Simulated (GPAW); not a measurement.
# Energy-loss spectra of NbC (Niobocarbide) at finite momentum

What would EELS show for NbC (Niobocarbide) at finite q?

Method: DFT, PBE, plane-wave PAW (GPAW data sets), scalar-relativistic, RPA, finite momentum transfer, in GPAW 26.7.0.

## (1) Starting point

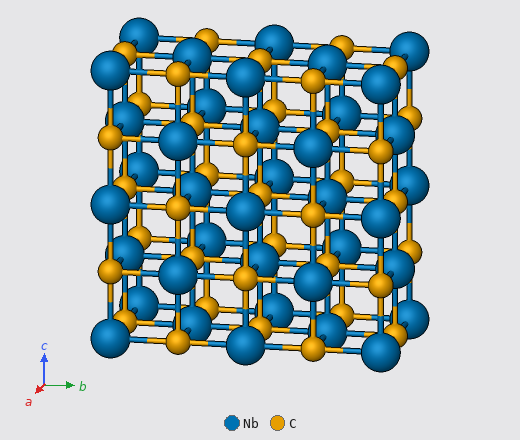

The starting structure, seen slightly off an axis (niobium blue, carbon orange). 1×2×2 cells are drawn. This picture shows the conventional cell, with its axes. Some periodic images of atoms are drawn too.

As a file:

```cif
data_structure
_symmetry_space_group_name_H-M 'Fm-3m'
_symmetry_Int_Tables_number 225
_cell_length_a 4.4691
_cell_length_b 4.4691
_cell_length_c 4.4691
_cell_angle_alpha 90.000
_cell_angle_beta 90.000
_cell_angle_gamma 90.000
_cell_volume 89.26
loop_
_atom_site_label
_atom_site_type_symbol
_atom_site_symmetry_multiplicity
_atom_site_Wyckoff_symbol
_atom_site_fract_x
_atom_site_fract_y
_atom_site_fract_z
_atom_site_occupancy
Nb1 Nb 4 a 0.00000 0.00000 0.00000 1
C1 C 4 b 0.50000 0.00000 0.00000 1
```

## (2) Ground state

The self-consistent density comes first; it also tells whether there is a gap, which decides the occupations and the need for a Drude term.

This step: DFT, PBE, plane-wave PAW (GPAW data sets), scalar-relativistic, ground state (GPAW 26.7.0).

Input file gs.py:

```python
from ase import Atoms
from ase.dft.bandgap import bandgap
from gpaw import GPAW, PW, FermiDirac

atoms = Atoms(['Nb', 'C'],
              cell=[[0.000000000000, 2.234550000000, 2.234550000000],
                    [2.234550000000, 0.000000000000, 2.234550000000],
                    [2.234550000000, 2.234550000000, 0.000000000000]],
              scaled_positions=[[0.000000000000, 0.000000000000, 0.000000000000],
                                [0.500000000000, 0.500000000000, 0.500000000000]],
              pbc=[True, True, True])
atoms.calc = GPAW(mode=PW(500), xc='PBE', kpts={'size': (9, 9, 9), 'gamma': True},
                  occupations=FermiDirac(0.05), maxiter=150, txt='gs.txt')
print('energy (eV)', atoms.get_potential_energy())
print('Fermi level (eV)', atoms.calc.get_fermi_level())
print('valence electrons', atoms.calc.get_number_of_electrons())
print('gap (eV)', bandgap(atoms.calc, output=None)[0])
print('direct gap (eV)', bandgap(atoms.calc, direct=True, output=None)[0])
atoms.calc.write('gs.gpw')
```

The run is started by

```
$ OMP_NUM_THREADS=1 python gs.py
```

Numbers of over 12 decimals in the logs are rounded to 6 here.

Log:

```text
__  _  _
 | _ |_)|_||  |
 |__||  | ||/\| - 26.7.0

Versions:
  Python: 3.12.14
  ASE:    3.29.0
  Numpy:  2.5.5
  Scipy:  1.18.1
  Libxc:  7.0.0

Input parameters:
  mode=PW(ecut=500.0),
  kpts=MonkhorstPack(size=(9, 9, 9), gamma=True),
  maxiter=150,
  occupations=Occupations(name='fermi-dirac', width=0.05, fixmagmom=False),
  xc=XC(name='PBE')

Diagonalizing LCAO Hamiltonian
Converting LCAO to pw mode

[...]
| band index |      eig [eV] | occ [0-2] |
|          0 |       -42.465 |     2.000 |
|        ... |               |           |
|          3 |       -18.216 |     2.000 |
|          4 |        -0.139 |     2.000 |
[...]
|         13 |        20.900 |     0.000 |
|         14 |        35.434 |     0.000 |

No gap
No difference between direct/indirect transitions

--- standard output ---
energy (eV) -20.693495
Fermi level (eV) 13.274724
valence electrons 17.0
gap (eV) 0.0
direct gap (eV) 0.0
[key lines of the parts left out:]
Converged in 9 steps
Free energy:     -20.699974
dipole moment: (-16.367622, -16.367622, -16.367622)  # |e|*Ang
```

It took 11 s on 1 thread of Arm Neoverse V1, shared host; peak memory 0.14 GiB.

This step gave:

```
energy       : -20.69 eV
Fermi energy : 13.27 eV
electrons    : 17
```

There are states at the Fermi level within the smearing, so the occupations stay smeared.

## (3) Bands for the response

At the fixed density, many empty bands are solved on the mesh of the response, since the spectrum sums over them.

This step: DFT, PBE, plane-wave PAW (GPAW data sets), scalar-relativistic, bands at fixed density (GPAW 26.7.0).

Input file nscf.py:

```python
from ase.dft.bandgap import bandgap
from gpaw import GPAW, FermiDirac

calc = GPAW('gs.gpw').fixed_density(kpts={'size': (17, 17, 17), 'gamma': True}, nbands=34, convergence={'bands': 28},
                                    occupations=FermiDirac(0.05), txt='nscf.txt')
print('gap (eV)', bandgap(calc, output=None)[0])
print('direct gap (eV)', bandgap(calc, direct=True, output=None)[0])
print('top band over the Fermi level (eV)', min(calc.get_eigenvalues(kpt=k)[27] for k in range(len(calc.get_ibz_k_points()))) - calc.get_fermi_level())
calc.write('full.gpw', mode='all')
```

The run is started by

```
$ OMP_NUM_THREADS=1 python nscf.py
```

Log:

```text
Diagonalizing LCAO Hamiltonian
Converting LCAO to pw mode
convergence criteria:
- Maximum integral of absolute [eigenst]ate change: 4e-08 eV^2 / valence electron
maximum number of iterations: 150

SCF iterations
|iter     |      energy | eigst |  dens |
|iter:   1||             | +3.10 |       |
|iter:   2||             | +1.24 |       |
|iter:   3||             | -0.43 |       |
[...]
|iter:   7||             | -6.48 |       |
|iter:   8||             | -7.34 |       |
|iter:   9||             | -8.02c|       |
SCF steps: 9
  __  _  _
 | _ |_)|_||  |
 |__||  | ||/\| - 26.7.0

Versions:
  Python: 3.12.14
  ASE:    3.29.0
  Numpy:  2.5.5
  Scipy:  1.18.1
  Libxc:  7.0.0

Input parameters:
  mode=PW(ecut=500.0),
  convergence={'bands': 28},
  gpts=array([18, 18, 18]),
  kpts=MonkhorstPack(size=(17, 17, 17), gamma=True),
  maxiter=150,
  nbands=34,
  occupations=Occupations(name='fermi-dirac', width=0.05, fixmagmom=False),
  parallel={},
  xc=XC(name='PBE')

--- standard output ---
gap (eV) 0.0
direct gap (eV) 0.0
top band over the Fermi level (eV) 35.235046
```

Elapsed: 74 s, on 1 thread; peak memory 0.21 GiB.

## (4) Loss at finite momentum

At finite momentum transfer the loss function −Im 1/ε shows plasmons and single-particle transitions.

This step: DFT, PBE, plane-wave PAW (GPAW data sets), scalar-relativistic, RPA, finite momentum transfer (GPAW 26.7.0).

Input file eels.py:

```python
import numpy as np
from gpaw.response.df import DielectricFunction

df = DielectricFunction('full.gpw', frequencies={'type': 'nonlinear', 'domega0': 0.03, 'omega2': 8},
                        ecut=50,
                        eta=0.15,
                        nbands=28,
                        txt='df.txt')
for i, q_c in enumerate([[0.0588235294, 0.0000000000, 0.0000000000], [0.1176470588, 0.0000000000, 0.0000000000], [0.2352941176, 0.0000000000, 0.0000000000], [0.2941176471, 0.0000000000, 0.0000000000], [0.3529411765, 0.0000000000, 0.0000000000], [0.4117647059, 0.0000000000, 0.0000000000]]):
    df.get_eels_spectrum(xc='RPA', q_c=np.array(q_c), filename=f'eels_{i}.csv')
```

The run is started by

```
$ OMP_NUM_THREADS=1 python eels.py
```

Log:

```text
Using integrator: PointIntegrator
NonLinearFrequencyDescriptor(from 0.000 to 98.221 eV, 539 points)
Nonperiodic BCs:  [False False False]
Using integrator: PointIntegrator
NonLinearFrequencyDescriptor(from 0.000 to 98.221 eV, 539 points)
Nonperiodic BCs:  [False False False]
Using integrator: PointIntegrator

Calculating chi0 body with:
    Ground state adapter containing:
    Number of spins: 1
    Number of kpoints: 4913
    Number of irreducible kpoints: 165
    Number of completely occupied states: 8
    Number of partially occupied states: 13

    Linear response parametrization:
    q_c: [0.0588235294, 0.0, 0.0]
    Number of frequency points: 539
    Planewave cutoff: 50.0
    Number of bands: 28
    Number of planewaves: 15
    Broadening (eta): 0.15

Integrating chi0 body.

Symmetries of q_c:
    Direct symmetries (Uq -> q): 6
    Indirect symmetries (TUq -> q): 0
In total 6 allowed symmetries.

969 groups of equivalent kpoints. 80.276817% reduction.

Integral kind: spectral function
```

Wall time 3.9 min (1 thread); peak memory 0.23 GiB.

Read-outs, printed or worked out from the files:

* centre of weight of the strongest loss peak in the window: 25.85 eV

The loss function −Im 1/ε(q,E) has structure finer than the step of the table below, so its rows give means over 5 eV, whole bins alone (the curve runs from 0 to 35.0 eV). Peaks (eV: height): q = 0.14 Å⁻¹ 22.9: 2.19, 25.8: 3.56; q = 0.29 Å⁻¹ 22.7: 2.07, 26.1: 3.05; q = 0.57 Å⁻¹ 26.3: 2.46; q = 0.72 Å⁻¹ 26.4: 2.23; q = 0.86 Å⁻¹ 22.0: 1.16, 26.8: 2.11.

The momentum lies along (-0.58, 0.58, 0.58); shown as far as the bands summed reach, 35 eV; sum at mesh points, not converged in k. The loss function −Im 1/ε(q,E) by energy loss; means over each step:

```csv
energy loss (eV),q = 0.14 Å⁻¹,q = 0.29 Å⁻¹,q = 0.57 Å⁻¹,q = 0.72 Å⁻¹,q = 0.86 Å⁻¹,q = 1.00 Å⁻¹
5,0.0794,0.0772,0.0688,0.0659,0.0647,0.0639
10,0.176,0.177,0.172,0.167,0.161,0.155
15,0.483,0.478,0.482,0.486,0.486,0.474
20,0.956,0.950,0.912,0.871,0.814,0.742
25,2.07,1.99,1.71,1.51,1.30,1.12
30,0.542,0.567,0.702,0.774,0.830,0.859
```

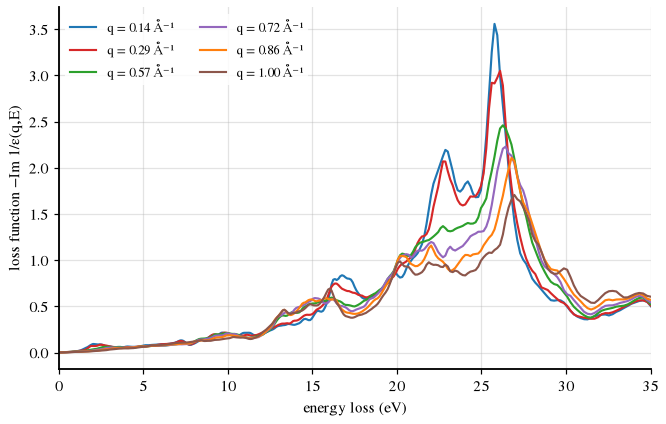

Loss function −Im 1/ε(q,E) against energy loss.

## (5) What came out

```
centre of weight of the strongest loss peak in the window (loss at finite momentum, q = 0.14 per Å) : 25.8 eV
```

What this shows: At q = 0.14 Å⁻¹ the loss function has distinct maxima near 16.8 eV, 22.9 eV and 25.8 eV. Loss at finite momentum: the centre of weight of the main loss peak, taken over the points above half height, moves from 25.8 eV at q = 0.14 Å⁻¹ to 26.4 eV at 1.00 Å⁻¹. Heights and fine structure depend on the k-mesh and the broadening typed. The window ends at 35 eV, and stronger loss can lie above it. 

[Machine, clock and banner lines and Python warnings are left out of the logs.]

[Logs are printed without paths, hosts, clocks, repeated set-up lines and the standing remarks that a program may print on its own settings, such as how far it seeks lower states.]

[Hosts, paths, dates, database ids (printed as entryN), source tags and the programs' standing remarks are cut or masked in the printed files.]
